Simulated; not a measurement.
RbScS2 (R-3m): how ε∞ follows the gap

The empty bands of RbScS2 (R-3m) are shifted up rigidly by Δ, and ε∞ along x is computed for each shift. x, y and z are the Cartesian axes of the input cell.

It takes space group R-3m (No. 166, trigonal). The conventional cell has a = 3.830 Å, b = 3.830 Å, c = 22.656 Å, α = 90.00°, β = 90.00°, γ = 120.00°. Rb on site a is surrounded by 6 S at 3.25 Å. Sc on site b has 6 S at 2.61 Å as nearest neighbours. S on site c is surrounded by 3 Sc at 2.61 Å.

Method: PBE, independent particles, k-mesh 8×8×8 with interpolation inside its cells, Gaussian parameter 0.1 eV.

Launch of the response step: `dft run input.yaml --threads 4 --pin off --max-ram 8192MiB --backend cpu --events-out ev --progress --plain --runs-dir out`. The series took 6.7 min in all, on 4 threads of Intel(R) Xeon(R) Processor @ 2.50GHz (Skylake/Cascade Lake), with other jobs on the host.

```tsv
Δ (eV)	ε∞ along x
0.00	6.668
0.40	?
0.80	5.864
1.20	5.553
1.60	5.285
2.00	5.050
```

With one effective transition at E₀ and fixed dipole strength, ε∞ − 1 = A/(E₀ + Δ), so 1/(ε∞ − 1) is linear in Δ.

Working, on the rows shown:

| x = Δ (eV) | y = 1/(ε∞ − 1) |
| --- | --- |
| 0 | 0.176429 |
| 0.8 | 0.205592 |
| 1.2 | 0.219635 |
| 1.6 | 0.233372 |
| 2 | 0.246914 |

Means: x̄ = 1.12, ȳ = 0.21639. Σ(x − x̄)(y − ȳ) = 0.08348, Σ(x − x̄)² = 2.368. Slope = 0.08348 / 2.368 = 0.03525; intercept = ȳ − slope · x̄ = 0.1769. Turned back into ε∞ along x, the line misses the rows shown by at most 0.015.

Predict the last column of the withheld row from the fit.

At x = 0.4 the line gives y = 0.19101, that is 6.235. The run gave 6.229, so the interpolation is off by 0.0065, 0.4 % of the range in the table.

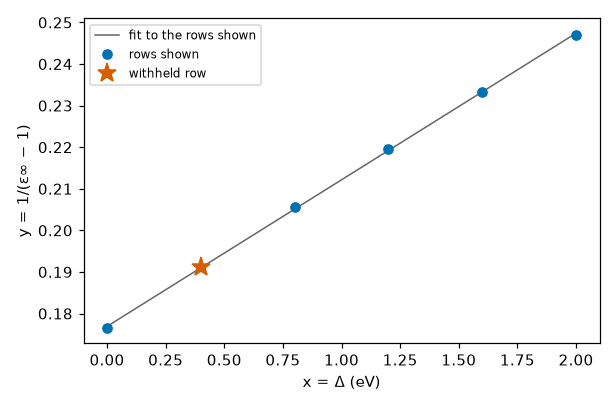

Refitted with all rows, the slope is 0.0352 and the intercept 0.17699. These give E₀ = intercept/slope = 5.0 eV, far above the least direct gap of 2.48 eV: most of the screening comes from transitions well over the edge. Over the first step ε∞ falls by 16 % per eV. Excitons are left out and so are local fields; PBE gaps are as a rule too small. Spin-orbit coupling is left out.

[Logs are printed without paths, hosts, clocks, repeated set-up lines and the standing remarks that a program may print on its own settings, such as how far it seeks lower states.]
